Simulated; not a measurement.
# SnSe: energy over the lattice constants a and c, part 2 of 4

How does the energy of SnSe (Fm-3m, No. 225; 4 atoms in the cell) change over two coordinates at once? A grid of runs gives the map.

DFT PBEsol+D3(BJ), scalar-relativistic, plane waves, PAW.

**3. Full relaxation**

Changes to input.yaml since step 2:

```diff
@@ -13,3 +13,3 @@
 kpoints:
-  mp_grid: { grid: [4, 4, 2] }
+  mp_grid: { grid: [6, 6, 4] }
 hamiltonian:
@@ -19,3 +19,3 @@
 scf:
-  occupations: { method: gaussian, width: 0.1 }
+  occupations: { method: gaussian, width: 0.02 }
 output:
@@ -24 +24,6 @@
   eigenvalues: true
+relax:
+  adjacent_minimum: "off"
+  f_tol: 0.005
+  max_steps: 80
+  cell: { stress_tol: 0.05 }
```

Started as:

```console
$ dft run input.yaml --threads 1 --pin off --max-ram 2048MiB --backend cpu --events-out ev --progress --plain --runs-dir out
```

What it wrote:

```text
Warning: RAYON_NUM_THREADS=1 ignored (pool sized by the plan → 1); use --threads N
Engine: dft, aarch64-unknown-linux-gnu
Pseudopotentials: kind: paw
Pseudopotential: Sn, paw, valence charge 14, recommended cutoff 420 eV (normal), Sn.paw
Pseudopotential: Se, paw, valence charge 16, recommended cutoff 420 eV (normal), Se.paw
Functional definition: PBEsol
  exchange = pbesol_x
  correlation = pbesol_c
Crystal: 4 atoms, lattice volume = 201.833 Å³
Basis set: ecut = 420 eV, 3933 PW (Γ), exchange–correlation on 60×60×150 points (8 copies of the dense FFT grid, shifted against one another)
Bands: 36, of which v1, the nominal top of the filled ones, is band 30 counted from 1 (29 counted from 0)
Symmetry: 16 space group operations
Space group: P4/nmm (ITA 129), of the structure as read, at distance tolerance 5.9e-5 Å
k-points: 30 of 144
Non-local potential: Sn, projectors of the file, l = 0: 2, l = 1: 2, l = 2: 2, l = 3: 2
Non-local potential: Se, projectors of the file, l = 0: 2, l = 1: 2, l = 2: 3, l = 3: 1
PAW form: soft (Blöchl's): semilocal exchange-correlation on the pseudo side does not see the compensation charge
PAW frozen core: Sn, regenerated for the run's functional, and the local potential with it (the file was generated under x = pbe(κ = 0.804, μ = 0.2195149727645171), c = pbe(β = 0.06672455060314922))
PAW frozen core: Se, regenerated for the run's functional, and the local potential with it (the file was generated under x = pbe(κ = 0.804, μ = 0.2195149727645171), c = pbe(β = 0.06672455060314922))
PAW one-centre angular grid: Sn, 590 points (default); XC on 64 Gauss nodes
PAW one-centre angular grid: Se, 590 points (default); XC on 64 Gauss nodes
Initial density: superposition of atomic densities (neutral atoms: chi_scale 0, normalization atom), corrected by the library's trained network
Initial wavefunctions: pseudopotential atomic-orbital guess
Functional: x = pbesol(κ = 0.804, μ = 0.12345679012345678), c = pbesol(β = 0.046)
SCF iter   1: F=—  HF=-22750.148487 eV  |F-HF|=—  |Δ(HF+E_count)|=         —  Δρ=1.97e-3  dr2=1.89e-2  ethr=1.77e-3  ⟨swp⟩=7.3  Hψ=4620  notcnv=0  defer=1
preconditioner: auto → Resta (q_TF=auto, 2.229 Å⁻¹)  ε∞=2.0  [insulator: Δε(μ)=1.449 eV  Ē_g=16.362 eV  σ=0.020 eV  W_gap=1.00  n_scr=38 (ndim 8)  ℏωp=16.5 eV  f_vac=0.434  D(μ)=0.00/eV (n_scr^D=0)  ε∞_Penn≈2.0  vacuum switching on, ρ_ref=1.9e-2 e/Å³]
SCF iter   2: F=—  HF=-22750.142528 eV  |F-HF|=—  |Δ(HF+E_count)|=   5.96e-3  Δρ=9.94e-4  dr2=3.35e-3  ethr=3.14e-5  ⟨swp⟩=2.4  Hψ=1621  notcnv=0  defer=50
SCF iter   3: F=—  HF=-22750.142135 eV  |F-HF|=—  |Δ(HF+E_count)|=   3.93e-4  Δρ=3.37e-4  dr2=4.67e-4  ethr=5.58e-6  ⟨swp⟩=2.0  Hψ=1760  notcnv=0  defer=50
SCF iter   4: F=—  HF=-22750.142131 eV  |F-HF|=—  |Δ(HF+E_count)|=   4.20e-6  Δρ=1.29e-4  dr2=3.77e-5  ethr=7.78e-7  ⟨swp⟩=3.0  Hψ=1953  notcnv=0  defer=50
SCF iter   5: F=—  HF=-22750.142109 eV  |F-HF|=—  |Δ(HF+E_count)|=   2.23e-5  Δρ=3.71e-5  dr2=5.46e-6  ethr=6.29e-8  ⟨swp⟩=2.0  Hψ=1981  notcnv=0  defer=50
SCF iter   6: F=—  HF=-22750.142108 eV  |F-HF|=—  |Δ(HF+E_count)|=   1.14e-6  Δρ=1.30e-5  dr2=4.57e-7  ethr=9.11e-9  ⟨swp⟩=2.0  Hψ=1930  notcnv=0  defer=50
iter 7 did not close the SCF: its close was put off until two iterations running show no level that it waits for move by more than its bar (scf_convergence_deferred on its scf_iter line)
SCF iter   7: F=-22750.142108 eV  HF=-22750.142108 eV  |F-HF|=3.92e-8  |Δ(HF+E_count)|=   4.55e-7  Δρ=4.71e-6  dr2=4.67e-8  ethr=1.67e-10  ⟨swp⟩=10.2  Hψ=5135  notcnv=0
iter 8 did not close the SCF: its close was put off until two iterations running show no level that it waits for move by more than its bar (scf_convergence_deferred on its scf_iter line)
SCF iter   8: F=-22750.142108 eV  HF=-22750.142108 eV  |F-HF|=2.97e-9  |Δ(HF+E_count)|=   9.20e-9  Δρ=9.32e-7  dr2=1.50e-9  ethr=7.78e-11  ⟨swp⟩=2.9  Hψ=4110  notcnv=0
SCF iter   9: F=-22750.142108 eV  HF=-22750.142108 eV  |F-HF|=8.37e-11  |Δ(HF+E_count)|=   3.37e-9  Δρ=2.87e-7  dr2=1.68e-10  ethr=2.50e-12  ⟨swp⟩=1.4  Hψ=2897  notcnv=0
SCF 1 converged in 9 iterations: F = -22750.142108 eV  dr2 = 1.68e-10
relax step   1: F+E_penalty+E_count = -22750.14210798 eV  Δ(F+E_penalty+E_count) = +0.000e0 eV  max|allowed force component| = 1.242e-1 eV/Å  Δτ_max = 0.0000 Å  P = -1.111 GPa  Ω = 201.833 Å³  (9 SCF iters, dr2 threshold 1.00e-7 eV, accepted)
Crystal: 4 atoms, lattice volume = 190.285 Å³
Basis set: ecut = 420 eV, 3677 PW (Γ), exchange–correlation on 60×60×150 points (8 copies of the dense FFT grid, shifted against one another)
Initial density: handed on by an earlier stage of this run
Initial wavefunctions: those handed on with the density
iter 1 solved again at ethr=4.24e-5 eV; its pass at ethr=3.10e-3 eV (dr2=2.55e-2 eV) is discarded
SCF iter   1: F=—  HF=-22750.196474 eV  |F-HF|=—  |Δ(HF+E_count)|=         —  Δρ=3.51e-3  dr2=2.49e-2  ethr=4.24e-5  ⟨swp⟩=2.3  Hψ=5969  notcnv=0
preconditioner: auto → Resta (q_TF=auto, 2.251 Å⁻¹)  ε∞=2.1  [insulator: Δε(μ)=1.452 eV  Ē_g=16.593 eV  σ=0.020 eV  W_gap=1.00  n_scr=38 (ndim 8)  ℏωp=17.0 eV  f_vac=0.435  D(μ)=0.00/eV (n_scr^D=0)  ε∞_Penn≈2.1  vacuum switching on, ρ_ref=2.0e-2 e/Å³]
SCF iter   2: F=—  HF=-22750.190928 eV  |F-HF|=—  |Δ(HF+E_count)|=   5.55e-3  Δρ=1.89e-3  dr2=5.65e-3  ethr=4.15e-5  ⟨swp⟩=3.0  Hψ=1537  notcnv=0
SCF iter   3: F=—  HF=-22750.189752 eV  |F-HF|=—  |Δ(HF+E_count)|=   1.18e-3  Δρ=4.23e-4  dr2=8.83e-4  ethr=9.41e-6  ⟨swp⟩=2.1  Hψ=1505  notcnv=0
SCF iter   4: F=—  HF=-22750.189556 eV  |F-HF|=—  |Δ(HF+E_count)|=   1.95e-4  Δρ=7.71e-5  dr2=8.23e-6  ethr=1.47e-6  ⟨swp⟩=2.1  Hψ=1798  notcnv=0
SCF iter   5: F=—  HF=-22750.189520 eV  |F-HF|=—  |Δ(HF+E_count)|=   3.61e-5  Δρ=2.49e-5  dr2=7.94e-7  ethr=1.37e-8  ⟨swp⟩=2.0  Hψ=2003  notcnv=0
SCF iter   6: F=-22750.189521 eV  HF=-22750.189521 eV  |F-HF|=1.23e-7  |Δ(HF+E_count)|=   4.62e-7  Δρ=6.55e-6  dr2=1.55e-7  ethr=6.67e-10  ⟨swp⟩=7.0  Hψ=4770  notcnv=0
SCF 2 converged in 6 iterations: F = -22750.189521 eV  dr2 = 1.55e-7
relax step   2: F+E_penalty+E_count = -22750.18952058 eV  Δ(F+E_penalty+E_count) = -4.741e-2 eV  max|allowed force component| = 1.849e-1 eV/Å  Δτ_max = 0.0888 Å  P = +0.559 GPa  Ω = 190.285 Å³  energy of the carried Pulay correction = +1.109e-3 eV  (6 SCF iters, dr2 threshold 4.00e-7 eV, accepted)
Crystal: 4 atoms, lattice volume = 192.058 Å³
Basis set: ecut = 420 eV, 3721 PW (Γ), exchange–correlation on 60×60×150 points (8 copies of the dense FFT grid, shifted against one another)
iter 1 solved again at ethr=3.14e-6 eV; its pass at ethr=3.10e-3 eV (dr2=1.88e-3 eV) is discarded
SCF iter   1: F=—  HF=-22750.199113 eV  |F-HF|=—  |Δ(HF+E_count)|=         —  Δρ=9.56e-4  dr2=1.85e-3  ethr=3.14e-6  ⟨swp⟩=2.8  Hψ=6047  notcnv=0
preconditioner: auto → Resta (q_TF=auto, 2.247 Å⁻¹)  ε∞=2.1  [insulator: Δε(μ)=1.491 eV  Ē_g=16.491 eV  σ=0.020 eV  W_gap=1.00  n_scr=38 (ndim 8)  ℏωp=16.9 eV  f_vac=0.433  D(μ)=0.00/eV (n_scr^D=0)  ε∞_Penn≈2.1  vacuum switching on, ρ_ref=2.0e-2 e/Å³]
SCF iter   2: F=—  HF=-22750.198732 eV  |F-HF|=—  |Δ(HF+E_count)|=   3.81e-4  Δρ=5.25e-4  dr2=3.99e-4  ethr=3.08e-6  ⟨swp⟩=2.1  Hψ=1400  notcnv=0
SCF iter   3: F=—  HF=-22750.198645 eV  |F-HF|=—  |Δ(HF+E_count)|=   8.75e-5  Δρ=1.14e-4  dr2=3.36e-5  ethr=6.65e-7  ⟨swp⟩=2.4  Hψ=1624  notcnv=0
SCF iter   4: F=—  HF=-22750.198639 eV  |F-HF|=—  |Δ(HF+E_count)|=   5.53e-6  Δρ=2.27e-5  dr2=1.15e-6  ethr=5.61e-8  ⟨swp⟩=2.0  Hψ=1980  notcnv=0
SCF iter   5: F=-22750.198639 eV  HF=-22750.198639 eV  |F-HF|=9.29e-8  |Δ(HF+E_count)|=   7.26e-8  Δρ=8.91e-6  dr2=1.16e-7  ethr=6.67e-10  ⟨swp⟩=7.1  Hψ=4829  notcnv=0
SCF 3 converged in 5 iterations: F = -22750.198639 eV  dr2 = 1.16e-7
relax step   3: F+E_penalty+E_count = -22750.19863937 eV  Δ(F+E_penalty+E_count) = -9.119e-3 eV  max|allowed force component| = 2.236e-2 eV/Å  Δτ_max = 0.0359 Å  P = -0.079 GPa  Ω = 192.058 Å³  energy of the carried Pulay correction = +9.343e-4 eV  (5 SCF iters, dr2 threshold 4.00e-7 eV, accepted)
[... from here on, the SCF cycles and remarks between the steps are left out ...]
relax step   4: F+E_penalty+E_count = -22750.20042211 eV  Δ(F+E_penalty+E_count) = -1.783e-3 eV  max|allowed force component| = 1.954e-3 eV/Å  Δτ_max = 0.0117 Å  P = -0.087 GPa  Ω = 190.511 Å³  energy of the carried Pulay correction = +1.086e-3 eV  (5 SCF iters, dr2 threshold 3.13e-8 eV, accepted)
relax step   5: F+E_penalty+E_count = -22750.21362732 eV  Δ(F+E_penalty+E_count) = -1.321e-2 eV  max|allowed force component| = 3.598e-2 eV/Å  Δτ_max = 0.0773 Å  P = -0.030 GPa  Ω = 180.046 Å³  energy of the carried Pulay correction = +2.148e-3 eV  (7 SCF iters, dr2 threshold 8.77e-8 eV, accepted)
relax step   6: F+E_penalty+E_count = -22750.23344749 eV  Δ(F+E_penalty+E_count) = -1.982e-2 eV  max|allowed force component| = 1.744e-2 eV/Å  Δτ_max = 0.0778 Å  P = +0.087 GPa  Ω = 170.158 Å³  energy of the carried Pulay correction = +3.206e-3 eV  (6 SCF iters, dr2 threshold 4.00e-7 eV, accepted)
relax step   7: F+E_penalty+E_count = -22750.25890948 eV  Δ(F+E_penalty+E_count) = -2.546e-2 eV  max|allowed force component| = 1.285e-1 eV/Å  Δτ_max = 0.0786 Å  P = +0.250 GPa  Ω = 160.895 Å³  energy of the carried Pulay correction = +4.250e-3 eV  (7 SCF iters, dr2 threshold 2.17e-7 eV, accepted)
relax step   8: F+E_penalty+E_count = -22750.28837544 eV  Δ(F+E_penalty+E_count) = -2.947e-2 eV  max|allowed force component| = 2.869e-1 eV/Å  Δτ_max = 0.0835 Å  P = +0.493 GPa  Ω = 151.800 Å³  energy of the carried Pulay correction = +5.328e-3 eV  (7 SCF iters, dr2 threshold 4.00e-7 eV, accepted)
relax step   9: F+E_penalty+E_count = -22750.33883226 eV  Δ(F+E_penalty+E_count) = -5.046e-2 eV  max|allowed force component| = 3.608e-1 eV/Å  Δτ_max = 0.1034 Å  P = +0.289 GPa  Ω = 143.429 Å³  energy of the carried Pulay correction = +6.371e-3 eV  (7 SCF iters, dr2 threshold 4.00e-7 eV, accepted)
relax step  10: F+E_penalty+E_count = -22750.39802129 eV  Δ(F+E_penalty+E_count) = -5.919e-2 eV  max|allowed force component| = 5.621e-1 eV/Å  Δτ_max = 0.1138 Å  P = +0.585 GPa  Ω = 133.958 Å³  energy of the carried Pulay correction = +7.614e-3 eV  (7 SCF iters, dr2 threshold 4.00e-7 eV, accepted)
relax step  11: F+E_penalty+E_count = -22750.47563978 eV  Δ(F+E_penalty+E_count) = -7.762e-2 eV  max|allowed force component| = 8.580e-1 eV/Å  Δτ_max = 0.1321 Å  P = +1.060 GPa  Ω = 124.374 Å³  energy of the carried Pulay correction = +8.944e-3 eV  (7 SCF iters, dr2 threshold 4.00e-7 eV, accepted)
relax step  12: F+E_penalty+E_count = -22750.67634115 eV  Δ(F+E_penalty+E_count) = -2.007e-1 eV  max|allowed force component| = 5.803e-1 eV/Å  Δτ_max = 0.1956 Å  P = +0.135 GPa  Ω = 116.831 Å³  energy of the carried Pulay correction = +1.005e-2 eV  (6 SCF iters, dr2 threshold 4.00e-7 eV, accepted)
relax step  13: F+E_penalty+E_count = -22750.87011809 eV  Δ(F+E_penalty+E_count) = -1.938e-1 eV  max|allowed force component| = 7.354e-1 eV/Å  Δτ_max = 0.1916 Å  P = +0.810 GPa  Ω = 107.301 Å³  energy of the carried Pulay correction = +1.151e-2 eV  (6 SCF iters, dr2 threshold 4.00e-7 eV, accepted)
relax step  14: F+E_penalty+E_count = -22751.02715701 eV  Δ(F+E_penalty+E_count) = -1.570e-1 eV  max|allowed force component| = 2.082e-1 eV/Å  Δτ_max = 0.1940 Å  P = -1.895 GPa  Ω = 106.977 Å³  energy of the carried Pulay correction = +1.156e-2 eV  (6 SCF iters, dr2 threshold 4.00e-7 eV, accepted)
relax step  15: F+E_penalty+E_count = -22751.00342330 eV  Δ(F+E_penalty+E_count) = +2.373e-2 eV  max|allowed force component| = 9.055e-2 eV/Å  Δτ_max = 0.1951 Å  P = +2.466 GPa  Ω = 97.840 Å³  energy of the carried Pulay correction = +1.305e-2 eV  (6 SCF iters, dr2 threshold 4.00e-7 eV, rejected (line search))
relax step  16: F+E_penalty+E_count = -22751.09799121 eV  Δ(F+E_penalty+E_count) = -7.083e-2 eV  max|allowed force component| = 1.652e-1 eV/Å  Δτ_max = 0.0929 Å  P = -0.936 GPa  Ω = 103.376 Å³  energy of the carried Pulay correction = +1.214e-2 eV  (10 SCF iters, accepted)
relax step  17: F+E_penalty+E_count = -22751.12748803 eV  Δ(F+E_penalty+E_count) = -2.950e-2 eV  max|allowed force component| = 5.317e-2 eV/Å  Δτ_max = 0.1000 Å  P = -0.237 GPa  Ω = 101.377 Å³  energy of the carried Pulay correction = +1.247e-2 eV  (5 SCF iters, dr2 threshold 4.00e-7 eV, accepted)
relax step  18: F+E_penalty+E_count = -22751.12980466 eV  Δ(F+E_penalty+E_count) = -2.317e-3 eV  max|allowed force component| = 7.098e-3 eV/Å  Δτ_max = 0.0358 Å  P = +0.006 GPa  Ω = 100.910 Å³  energy of the carried Pulay correction = +1.254e-2 eV  (4 SCF iters, dr2 threshold 1.98e-7 eV, accepted)
relax step  19: F+E_penalty+E_count = -22751.12983083 eV  Δ(F+E_penalty+E_count) = -2.617e-5 eV  max|allowed force component| = 9.022e-4 eV/Å  Δτ_max = 0.0048 Å  P = -0.001 GPa  Ω = 100.921 Å³  energy of the carried Pulay correction = +1.254e-2 eV  (5 SCF iters, dr2 threshold 3.15e-9 eV, accepted)
Basis set: ecut = 420 eV, 1931 PW (Γ), exchange–correlation on 60×60×80 points (8 copies of the dense FFT grid, shifted against one another)
Initial wavefunctions: pseudopotential atomic-orbital guess (no wavefunctions were taken with the density)
iter 1 solved again at ethr=1.33e-7 eV; its pass at ethr=3.10e-3 eV (dr2=7.99e-5 eV) is discarded
SCF iter   1: F=—  HF=-22751.126890 eV  |F-HF|=—  |Δ(HF+E_count)|=         —  Δρ=1.48e-4  dr2=2.45e-6  ethr=1.33e-7  ⟨swp⟩=3.2  Hψ=7026  notcnv=0
SCF iter   2: F=—  HF=-22751.126892 eV  |F-HF|=—  |Δ(HF+E_count)|=   2.58e-6  Δρ=7.70e-5  dr2=8.36e-7  ethr=4.08e-9  ⟨swp⟩=2.0  Hψ=1980  notcnv=0
SCF iter   3: F=—  HF=-22751.126894 eV  |F-HF|=—  |Δ(HF+E_count)|=   2.31e-6  Δρ=2.31e-5  dr2=9.45e-8  ethr=1.39e-9  ⟨swp⟩=2.0  Hψ=1363  notcnv=0
SCF iter   4: F=—  HF=-22751.126895 eV  |F-HF|=—  |Δ(HF+E_count)|=   2.10e-7  Δρ=2.53e-6  dr2=2.37e-9  ethr=1.57e-10  ⟨swp⟩=2.1  Hψ=1979  notcnv=0
SCF iter   5: F=—  HF=-22751.126895 eV  |F-HF|=—  |Δ(HF+E_count)|=  1.16e-10  Δρ=5.30e-7  dr2=9.84e-11  ethr=3.95e-12  ⟨swp⟩=2.0  Hψ=1980  notcnv=0
SCF iter   6: F=-22751.126895 eV  HF=-22751.126895 eV  |F-HF|=0.00e0  |Δ(HF+E_count)|=  2.18e-11  Δρ=3.37e-8  dr2=1.15e-12  ethr=1.00e-12  ⟨swp⟩=4.3  Hψ=3859  notcnv=0
SCF 20 converged in 6 iterations: F = -22751.126895 eV  dr2 = 1.15e-12
relax step  20: F+E_penalty+E_count = -22751.12689466 eV  Δ(F+E_penalty+E_count) = +2.936e-3 eV  max|allowed force component| = 9.070e-4 eV/Å  Δτ_max = 0.0000 Å  P = -0.015 GPa  Ω = 100.921 Å³  stress off target by 2.00e-2 GPa  SCF on the basis re-selected at this cell (its energy is not comparable with the rows above)  (6 SCF iters)
basis re-selected at this cell: Δ(F+E_penalty+E_count) = +2.936e-3 eV, ΔP = -0.014 GPa vs the last step (what re-selecting the basis moved, of the pressure what is left beyond the Pulay correction that the steps carried, after the strain that the cell walked since its last selection, with what the two solves' SCF thresholds leave and, on support functions, any second-order correction that the steps lacked; it is no measure of the basis error at this ecutwfc). The dense FFT grid was sized anew with the basis: this SCF ran on 30×30×40 points, the steps before it on 30×30×75, so part of this shift can come from that change (see relax.cell in the input reference). This SCF's stress stands 2.00e-2 GPa from its target on what of the cell is left free (relax.cell.stress_tol is 5.00e-2 GPa) and its largest allowed force component is 9.07e-4 eV/Å (relax.f_tol is 5.00e-3 eV/Å): within both
SCF converged after 6 iterations
Free energy (F): -22751.126895 eV
Harris-Foulkes:  -22751.126895 eV  (|F-HF|=0.00e0)
Internal energy: -22751.126895 eV  (E = F + TS)
E sigma→0 (E₀):  -22751.126895 eV
Fermi energy:    10.355613 eV
--- Per-component energies (eV) ---
  E_band       = -900.694250
  E_kinetic    = 610.677884
  E_local      = -6397.686649  (includes V_loc(G=0)·N_el)
  E_nonlocal   = -1246.943886
  E_hartree    = 3394.796744
  E_xc         = -968.377705
  E_vxc        = -393.450395  (∫ρ·V_xc dr)
  E_paw        = -11859.150989  (= ΣΔE_a)
  E_vpaw       = -262.883457  (= ΣTr[D̂ρ^β])
  E_aug_tail   = -0.001200  (compensation charges beyond the density's cutoff)
  E_ewald      = -6285.601409
  E_disp       = -1.426266  (pairwise vdW)
  E_core_change = 2.586580  (= ΣΔE_core)
  E_smearing   = -0.000000  (= −TS)
  E_closure    = 0.000000  (closes the sum)
  Σ components = -22751.126895   (vs F -22751.126895, Δ=0.00e0)
--- Forces (eV/Å), atoms counted from 1 ---
  atom   1  Sn     0.00000000     0.00000000    -0.00090703
  atom   2  Sn     0.00000000     0.00000000     0.00090703
  atom   3  Se     0.00000000     0.00000000     0.00048794
  atom   4  Se     0.00000000     0.00000000    -0.00048794
  max |Σ_I F_I| component: 0.00e0 eV/Å
--- Stress (GPa, compression-positive) ---
       -0.012120       0.000000       0.000000
        0.000000      -0.012120       0.000000
        0.000000       0.000000      -0.019954
  P = ⅓ Tr σ = -0.0147 GPa (-0.147 kbar)
--- Band table (eV; the first three rows and the last of 30) ---
  k-point 0: bands = ["-37.8483", "-37.8483", "-37.8461", "-37.8460", "-37.8448", "-37.8447", "-37.8434", "-37.8434", "-37.8432", "-37.8432", "-11.4570", "-11.4128", "-11.4119", "-11.4076", "-11.4076", "-11.4061", "-11.4025", "-11.3956", "-11.3830", "-11.3830", "-4.3423", "-2.8790", "4.0449", "4.0590", "5.2531", "6.0816", "6.0816", "7.6703", "7.6703", "7.7140", "12.7684", "14.6040", "14.7249", "14.7249", "15.7961", "15.8284"]
  k-point 1: bands = ["-37.8483", "-37.8483", "-37.8461", "-37.8460", "-37.8447", "-37.8447", "-37.8434", "-37.8434", "-37.8432", "-37.8432", "-11.4487", "-11.4174", "-11.4106", "-11.4045", "-11.4041", "-11.4041", "-11.4039", "-11.3971", "-11.3867", "-11.3867", "-4.1745", "-3.1532", "3.3365", "4.4433", "5.8017", "6.2757", "6.2757", "7.3883", "7.3883", "8.8939", "12.3842", "13.0083", "14.5450", "14.5450", "14.8509", "14.9775"]
  k-point 2: bands = ["-37.8483", "-37.8483", "-37.8461", "-37.8461", "-37.8447", "-37.8447", "-37.8433", "-37.8433", "-37.8433", "-37.8433", "-11.4312", "-11.4311", "-11.4072", "-11.4072", "-11.4009", "-11.4008", "-11.3956", "-11.3956", "-11.3956", "-11.3956", "-3.7157", "-3.7145", "3.5585", "3.5589", "6.7890", "6.7890", "6.7902", "6.7902", "8.2705", "8.2720", "12.3761", "12.3785", "13.7201", "13.7217", "14.8442", "14.8442"]
  k-point 29: bands = ["-37.8484", "-37.8484", "-37.8458", "-37.8458", "-37.8446", "-37.8446", "-37.8433", "-37.8433", "-37.8433", "-37.8433", "-11.4380", "-11.4380", "-11.4116", "-11.4116", "-11.4006", "-11.4006", "-11.4005", "-11.4005", "-11.3770", "-11.3770", "-2.8272", "-2.8272", "2.9449", "2.9449", "4.8676", "4.8676", "4.8690", "4.8690", "9.2900", "9.2900", "11.5937", "11.5937", "14.9400", "14.9400", "14.9410", "14.9410"]
--- Relaxed structure (19 steps of the walk, 18 accepted, 1 SCFs on fresh bases) ---
  F+E_penalty+E_count = -22751.12689466 eV   max|allowed force component| = 9.070e-4 eV/Å   (the final SCF, on the basis selected at the relaxed cell)
  cell:  # Å, volume = 100.9205 Å³
    - [4.141471185827406, -1.301473133649539e-33, 0.0]
    - [-1.3718230327657302e-33, 4.141471185827406, 0.0]
    - [0.0, 0.0, 5.883965481112037]
  atoms:
    - { symbol: Sn, position: [0.49999999999999994, -7.4658589700574865e-37, 0.2500659054763056] }
    - { symbol: Sn, position: [4.0358756034750306e-35, 0.49999999999999994, 0.7499340945236942] }
    - { symbol: Se, position: [0.49999999999999994, -7.811356927217095e-36, 0.7499831077833112] }
    - { symbol: Se, position: [-2.6736681510957104e-35, 0.49999999999999994, 0.2500168922166888] }
```

Wall time 7.7 min (1 thread of Arm Neoverse N1, shared host); peak memory 0.51 GiB.

The steps of the relaxation:

| step | energy from step 1 (eV/cell) | largest force component (eV/Å) | pressure (GPa) | volume (Å³) |
| --- | --- | --- | --- | --- |
| 1 | 0.0000 | 0.1242 | -1.11 | 201.83 |
| 2 | -0.0474 | 0.1849 | 0.56 | 190.28 |
| 3 | -0.0565 | 0.0224 | -0.08 | 192.06 |
| 4 | -0.0583 | 0.0020 | -0.09 | 190.51 |
| 5 | -0.0715 | 0.0360 | -0.03 | 180.05 |
| 6 | -0.0913 | 0.0174 | 0.09 | 170.16 |
| 7 | -0.1168 | 0.1285 | 0.25 | 160.89 |
| 8 | -0.1463 | 0.2869 | 0.49 | 151.80 |
| 9 | -0.1967 | 0.3608 | 0.29 | 143.43 |
| 10 | -0.2559 | 0.5621 | 0.59 | 133.96 |
| 11 | -0.3335 | 0.8580 | 1.06 | 124.37 |
| 12 | -0.5342 | 0.5803 | 0.14 | 116.83 |
| 13 | -0.7280 | 0.7354 | 0.81 | 107.30 |
| 14 | -0.8850 | 0.2082 | -1.90 | 106.98 |
| 15 | -0.8613 | 0.0906 | 2.47 | 97.84 |
| 16 | -0.9559 | 0.1652 | -0.94 | 103.38 |
| 17 | -0.9854 | 0.0532 | -0.24 | 101.38 |
| 18 | -0.9877 | 0.0071 | 0.01 | 100.91 |
| 19 | -0.9877 | 0.0009 | 0.00 | 100.92 |
| 20 | -0.9848 | 0.0009 | -0.01 | 100.92 |

Step 1 is the start. Step 20 repeats the geometry before it on a plane-wave basis chosen anew for that cell, so its energy need not be comparable with the rows above. Step 15 was tried and not accepted.

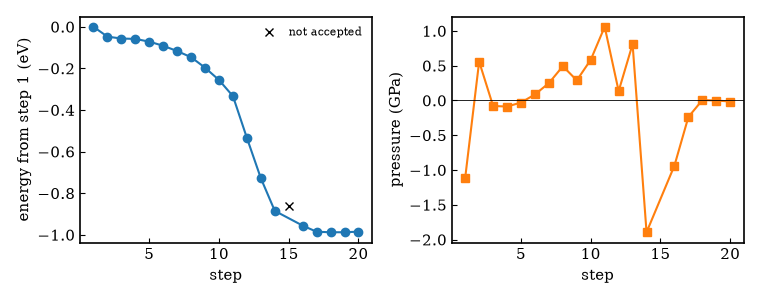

Energy and pressure along the relaxation.

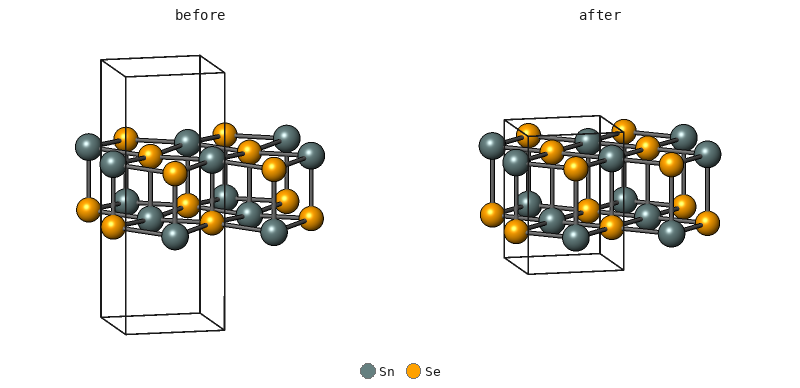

The structure before (left) and after (right) the relaxation, drawn at the same scale.

|  | before | after | change |
| --- | --- | --- | --- |
| a (Å) | 4.285 | 4.141 | -3.4 % |
| b (Å) | 4.285 | 4.141 | -3.4 % |
| c (Å) | 10.991 | 5.884 | -46.5 % |
| volume (Å³/atom) | 50.46 | 25.23 | -50.0 % |
| shortest distance (Å) | 2.680 | 2.928 | +9.3 % |
| space group (0.01 Å) | P4/nmm | I4/mmm | changed |

Forces and stress were held to the start's 16 operations: a distortion of lower symmetry was not tested.

(Part 2 of 4 ends here.)
